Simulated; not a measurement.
# GaAs (F-43m): G0W0 against the exchange fraction of its start

How do the start's gap and the G0W0 gap of GaAs (F-43m) follow the exact-exchange fraction?

Method: G0W0 on a series of starts, plane waves, PAW.

**The experiments to reproduce.**

- Gap 1.51 eV: band-edge emission energy from PL (direct gap at Gamma); photoluminescence, 633 nm excitation; 77 K; bulk crystal (MBE GaAs matrix around a thin InAs wetting layer on semi-insulating GaAs (100)) (“Photoluminescence of InAs/GaAs quantum dots under direct two-photon excitation”, 2020, pmc:7331710).

- Gap 1.418 ± 0.005 eV: direct gap E0 at Gamma from PR; modulated photoreflectance, low-field lineshape fit; 300 K; bulk crystal (semi-insulating GaAs(001) reference substrate) (“Evidence of valence band perturbations in GaAsN/GaAs(001): A combined variable-angle spectroscopic ellipsometry and modulated photoreflectance investigation”, 2008, arxiv:0805.2212).

- Gap 1.42 eV: fundamental direct gap E0 at Gamma, seen as sharp points in Psi and Delta; spectroscopic ellipsometry; 300 K; bulk crystal (semi-insulating GaAs (100) substrate) (“Ellipsometric study of the Electronic Structure of GaMnAs and LT-GaAs”, 2004, arxiv:cond-mat/0404304).

- Gap 1.412 ± 0.01 eV: direct gap E0 at Gamma from ellipsometry; variable-angle spectroscopic ellipsometry, parametric critical-point fit; 300 K; bulk crystal (semi-insulating GaAs(001) reference substrate with native oxide) (“Evidence of valence band perturbations in GaAsN/GaAs(001): A combined variable-angle spectroscopic ellipsometry and modulated photoreflectance investigation”, 2008, arxiv:0805.2212).

Most raw output is cut from this account.

## 1. The starting structure

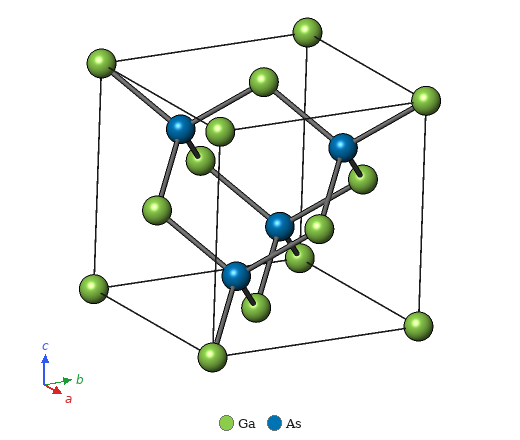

Start, viewed slightly off an axis; gallium green, arsenic blue. This picture shows the conventional cell, with its axes. Bonds to atoms that aren't drawn are left out. Some periodic images of atoms are drawn too.

The cell and positions come from the Crystallography Open Database and are kept as given unless a step says otherwise.

## 2. Start PBE

G0W0 replaces the xc potential by the self-energy, built once from these orbitals. Only a window of levels is corrected, while the sums run over the empty bands that the input names. This step takes PAW set soft_1 files.

This step: G0W0 on PBE, plane waves, PAW; PAW set soft_1.

File input.yaml:

```yaml
crystal:
  lattice:
    - [0.0, 2.82685, 2.82685]
    - [2.82685, 0.0, 2.82685]
    - [2.82685, 2.82685, 0.0]
  atoms:
    - { symbol: Ga, position: [0.0, 0.0, 0.0] }
    - { symbol: As, position: [0.25, 0.25, 0.25] }
kpoints:
  mp_grid: { grid: [6, 6, 6] }
hamiltonian:
  xc: pbe
  pseudopotentials: { kind: paw, paw: { folder: soft_1 } }
scf:
  occupations: { method: fixed }
gw:
  n_empty_bands: 188
  ecut_chi: 150.0
  qp_bands: [v2, c2]
  qp_kpoints: band_edges
  screening: { model: contour_deformation }
```

Run with:

```sh
> dft run input.yaml --threads 3 --pin off --max-ram 92160MiB --backend cuda --events-out ev --progress --plain --runs-dir out --devices 1 --max-vram 13GiB
```

Run time: 25 s. Hardware: 1 × NVIDIA H100 80GB HBM3 (shared by 6 runs) with 3 threads of AMD EPYC 7R13 (Zen 3), shared host; peak memory 1.2 GiB.

Numbers from this step:

```yaml
bands_summed: 202
rpa_eps_infinity_on_this_mesh_eigenvalues: 50.13, 50.13, 50.13
plane_waves_in_the_screening_matrix: 169
q_points_in_the_mesh: 216
g0w0_gap_on_the_mesh: 1.235 eV
k_of_the_valence_top: 0, 0, 0
k_of_the_conduction_bottom: 0, 0, 0
starting_gap_on_the_mesh: 0.5160 eV
z_at_the_valence_top: 0.7491
z_at_the_conduction_bottom: 0.7607
least_direct_g0w0_gap_on_the_computed_points: 1.235 eV
```

The gap on the mesh goes from 0.52 eV to 1.23 eV, a correction of +0.72 eV. Between the two edge states, bare exchange in place of the xc potential would open the gap by 5.55 eV, and correlation takes back 4.83 eV.

## 3. Start PBE with 15 % screened exact exchange

The share of exact exchange in the start is moved, to follow start and result together. These starts are built on PBE, whatever the semilocal base run was.

This step: G0W0 on PBE, screened, (fraction 0.15, omega 0.2078 1/A), plane waves, PAW; PAW set soft_1.

Changes to input.yaml since step 2:

```diff
@@ -11,3 +11,6 @@
 hamiltonian:
-  xc: pbe
+  xc:
+    exchange: pbe
+    correlation: pbe
+    exx: { coeff: 0.15, omega: 0.2078 }
   pseudopotentials: { kind: paw, paw: { folder: soft_1 } }
```

It took 62 s on 1 × NVIDIA H100 80GB HBM3 (shared by 6 runs) with 3 threads; peak memory 1.4 GiB; 36 s of CPU time.

Numbers from this step:

```
bands summed                                 : 202
RPA ε∞ on this mesh (eigenvalues)            : 16.92, 16.92, 16.92
plane waves in the screening matrix          : 169
q-points in the mesh                         : 216
G0W0 gap on the mesh                         : 1.556 eV
k of the valence top                         : 0, 0, 0
k of the conduction bottom                   : 0, 0, 0
starting gap on the mesh                     : 1.041 eV
Z at the valence top                         : 0.7768
Z at the conduction bottom                   : 0.7877
least direct G0W0 gap on the computed points : 1.556 eV
```

Against the run with 6×6×6 mesh, 188 empty bands, screening to 150 eV, PAW set soft_1 files on PBE, the gap moves by +0.32 eV, while the start moved by +0.53 eV.

## 4. Start PBE with 35 % screened exact exchange

This step: G0W0 on PBE, screened, (fraction 0.35, omega 0.2078 1/A), plane waves, PAW; PAW set soft_1.

Changes to input.yaml since step 3:

```diff
@@ -14,3 +14,3 @@
     correlation: pbe
-    exx: { coeff: 0.15, omega: 0.2078 }
+    exx: { coeff: 0.35, omega: 0.2078 }
   pseudopotentials: { kind: paw, paw: { folder: soft_1 } }
```

It took 37 s on 1 × NVIDIA H100 80GB HBM3 (shared by 6 runs) with 3 threads; peak memory 1.4 GiB.

This step gave:

```yaml
bands_summed: 202
rpa_eps_infinity_on_this_mesh_eigenvalues: 10.11, 10.11, 10.11
plane_waves_in_the_screening_matrix: 169
g0w0_gap_on_the_mesh: 1.917 eV
k_of_the_valence_top: 0, 0, 0
k_of_the_conduction_bottom: 0, 0, 0
starting_gap_on_the_mesh: 1.822 eV
least_direct_g0w0_gap_on_the_computed_points: 1.917 eV
```

Against the run with 6×6×6 mesh, 188 empty bands, screening to 150 eV, PAW set soft_1 files on PBE with 15 % screened exact exchange, the gap moves by +0.36 eV, while the start moved by +0.78 eV.

## 5. Start PBE with 40 % screened exact exchange

This step: G0W0 on PBE, screened, (fraction 0.4, omega 0.2078 1/A), plane waves, PAW; PAW set soft_1.

Changes to input.yaml since step 4:

```diff
@@ -14,3 +14,3 @@
     correlation: pbe
-    exx: { coeff: 0.35, omega: 0.2078 }
+    exx: { coeff: 0.4, omega: 0.2078 }
   pseudopotentials: { kind: paw, paw: { folder: soft_1 } }
```

Wall time 31 s (1 × NVIDIA H100 80GB HBM3 (shared by 6 runs) with 3 threads); peak memory 1.4 GiB; 45 s of CPU time.

Numbers from this step:

```
bands summed                                 : 202
RPA ε∞ on this mesh (eigenvalues)            : 9.295, 9.295, 9.295
plane waves in the screening matrix          : 169
G0W0 gap on the mesh                         : 2.005 eV
k of the valence top                         : 0, 0, 0
k of the conduction bottom                   : 0, 0, 0
starting gap on the mesh                     : 2.030 eV
least direct G0W0 gap on the computed points : 2.005 eV
```

Against the run with 6×6×6 mesh, 188 empty bands, screening to 150 eV, PAW set soft_1 files on PBE with 35 % screened exact exchange, the gap moves by +0.09 eV, while the start moved by +0.21 eV.

## 6. Start PBE with 60 % screened exact exchange

This step: G0W0 on PBE, screened, (fraction 0.6, omega 0.2078 1/A), plane waves, PAW; PAW set soft_1.

Changes to input.yaml since step 5:

```diff
@@ -14,3 +14,3 @@
     correlation: pbe
-    exx: { coeff: 0.4, omega: 0.2078 }
+    exx: { coeff: 0.6, omega: 0.2078 }
   pseudopotentials: { kind: paw, paw: { folder: soft_1 } }
```

It took 43 s on 1 × NVIDIA H100 80GB HBM3 (shared by 6 runs) with 3 threads; peak memory 1.5 GiB.

Numbers from this step:

```yaml
bands_summed: 202
rpa_eps_infinity_on_this_mesh_eigenvalues: 7.155, 7.155, 7.155
plane_waves_in_the_screening_matrix: 169
g0w0_gap_on_the_mesh: 2.357 eV
k_of_the_valence_top: 0, 0, 0
k_of_the_conduction_bottom: 0, 0, 0
starting_gap_on_the_mesh: 2.907 eV
least_direct_g0w0_gap_on_the_computed_points: 2.357 eV
```

Against the run with 6×6×6 mesh, 188 empty bands, screening to 150 eV, PAW set soft_1 files on PBE with 40 % screened exact exchange, the gap moves by +0.35 eV, while the start moved by +0.88 eV.

## 7. Start PBE with 90 % screened exact exchange

This step: G0W0 on PBE, screened, (fraction 0.9, omega 0.2078 1/A), plane waves, PAW; PAW set soft_1.

Changes to input.yaml since step 6:

```diff
@@ -14,3 +14,3 @@
     correlation: pbe
-    exx: { coeff: 0.6, omega: 0.2078 }
+    exx: { coeff: 0.9, omega: 0.2078 }
   pseudopotentials: { kind: paw, paw: { folder: soft_1 } }
```

It took 43 s on 1 × NVIDIA H100 80GB HBM3 (shared by 6 runs) with 3 threads; peak memory 1.5 GiB; 57 s of CPU time.

Numbers from this step:

```yaml
bands_summed: 202
rpa_eps_infinity_on_this_mesh_eigenvalues: 5.427, 5.427, 5.427
plane_waves_in_the_screening_matrix: 169
g0w0_gap_on_the_mesh: 2.880 eV
k_of_the_valence_top: 0, 0, 0
k_of_the_conduction_bottom: 0, -0.5, -0.5
starting_gap_on_the_mesh: 3.858 eV
least_direct_g0w0_gap_on_the_computed_points: 2.885 eV
```

Against the run with 6×6×6 mesh, 188 empty bands, screening to 150 eV, PAW set soft_1 files on PBE with 60 % screened exact exchange, the gap moves by +0.52 eV, while the start moved by +0.95 eV.

## 8. The series

All with 6×6×6 mesh, 188 empty bands, screening to 150 eV, PAW set soft_1 files. The hybrids mix exact exchange into PBE, at short range alone; the row at zero is PBE. Times are wall times on 1 × NVIDIA H100 80GB HBM3 (shared by 6 runs) with 3 threads of AMD EPYC 7R13 (Zen 3), shared host. The host was busy with other work, so they are no guide to cost.

| exact-exchange fraction | starting gap (eV) | G0W0 gap (eV) | shift (eV) | mean RPA ε∞ | time |
| --- | --- | --- | --- | --- | --- |
| 0 | 0.52 | 1.23 | +0.72 | 50.13 | 25 s |
| 0.15 | 1.04 | 1.56 | +0.51 | 16.92 | 62 s |
| 0.35 | 1.82 | 1.92 | +0.10 | 10.11 | 37 s |
| 0.4 | 2.03 | 2.01 | −0.02 | 9.30 | 31 s |
| 0.6 | 2.91 | 2.36 | −0.55 | 7.16 | 43 s |
| 0.9 | 3.86 | 2.88 | −0.98 | 5.43 | 43 s |

How the two edges are built up, in eV (the quasiparticle level is the starting level plus Σx plus Σc less Vxc):

| run | edge | start | Σx | Σc | Vxc | Z | QP |
| --- | --- | --- | --- | --- | --- | --- | --- |
| PBE | valence top | 7.93 | -16.87 | 1.04 | -15.32 | 0.75 | 7.43 |
| PBE | conduction bottom | 8.45 | -12.04 | -3.79 | -16.05 | 0.76 | 8.66 |
| PBE with 90 % screened exact exchange | valence top | 6.25 | -16.60 | 0.81 | -16.44 | 0.84 | 6.90 |
| PBE with 90 % screened exact exchange | conduction bottom | 10.11 | -5.90 | -3.37 | -8.94 | 0.85 | 9.78 |

For a hybrid start, Vxc holds its share of exact exchange.

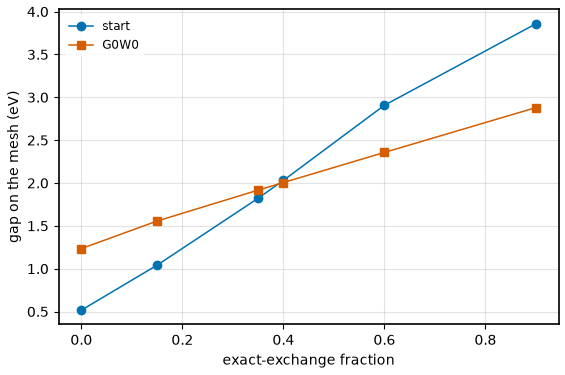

Starting and G0W0 gaps against the exact-exchange fraction.

## 9. Results

```json
{
 "PBE": "start 0.52 eV, G0W0 1.23 eV",
 "PBE with 15 % screened exact exchange": "start 1.04 eV, G0W0 1.56 eV",
 "PBE with 35 % screened exact exchange": "start 1.82 eV, G0W0 1.92 eV",
 "PBE with 40 % screened exact exchange": "start 2.03 eV, G0W0 2.01 eV",
 "PBE with 60 % screened exact exchange": "start 2.91 eV, G0W0 2.36 eV",
 "PBE with 90 % screened exact exchange": "start 3.86 eV, G0W0 2.88 eV",
 "known limits": "not at the basis limit; mesh may overstate the screening; no spin-orbit coupling; coarse k mesh"
}
```

What this shows: From 0 to 0.9 the starting gap changes by +3.34 eV and the G0W0 gap by +1.65 eV, while the mean ε∞ goes from 50.13 to 5.43. Between PBE with 60 % screened exact exchange and PBE with 90 % screened exact exchange the G0W0 conduction edge passes to a state of another character (Σx -10.7 against -5.9 eV), so the series joins unlike states. Near the crossing the other state may lie outside the window of levels solved, and the gap is then an upper bound. Against experiment, by G0W0@PBE: the direct gap of 1.23 eV lies −0.28 eV from the measured 1.51 eV (exciton, 77 K, 2020); the direct gap of 1.23 eV lies −0.18 eV from the measured 1.418 ± 0.005 eV (direct, 300 K, 2008); the direct gap of 1.23 eV lies −0.19 eV from the measured 1.42 eV (direct, 300 K, 2004); the direct gap of 1.23 eV lies −0.18 eV from the measured 1.412 ± 0.01 eV (direct, 300 K, 2008). An exciton line or allowed optical edge lies below the quasiparticle gap by the binding energy; a forbidden edge can push the onset above it. The fundamental gap at the top of the series is 2.88 eV. These are gaps on a coarse mesh. The calculation has static nuclei and no excitons; a measured gap holds zero-point and thermal motion, which mostly lowers it. Bands and cutoff are finite, so the gap is not at the basis limit. The miss can reach some tenths of an eV and take either sign; the mesh is an error of its own. The 6×6×6 mesh is coarse for this cell (its supercell is 24 Å along the shortest edge). The RPA ε∞ on it, from the PBE start, is 50.13; such meshes misread the long-range screening, most where the gap is narrow. For the PBE start: The RPA ε∞ on this mesh reaches over 25; with a narrow direct gap a coarse mesh can overstate it, and the correction is then too small. The many-body steps are scalar-relativistic: spin-orbit coupling is not in them.

[Paths, hosts, dates, memory and timing lines, banners, echoed tables and standing remarks are left out of the program output.]

[Logs are printed without paths, hosts, clocks, repeated set-up lines and the standing remarks that a program may print on its own settings, such as how far it seeks lower states.]

[Runs of the session that timed out or met a known fault of the program may be left out.]

[Cells called generated may have been cut or substituted from an entry of the Crystallography Open Database or the Materials Project.]

[Hosts, paths, dates, database ids (printed as entryN), source tags and the programs' standing remarks are cut or masked in the printed files.]
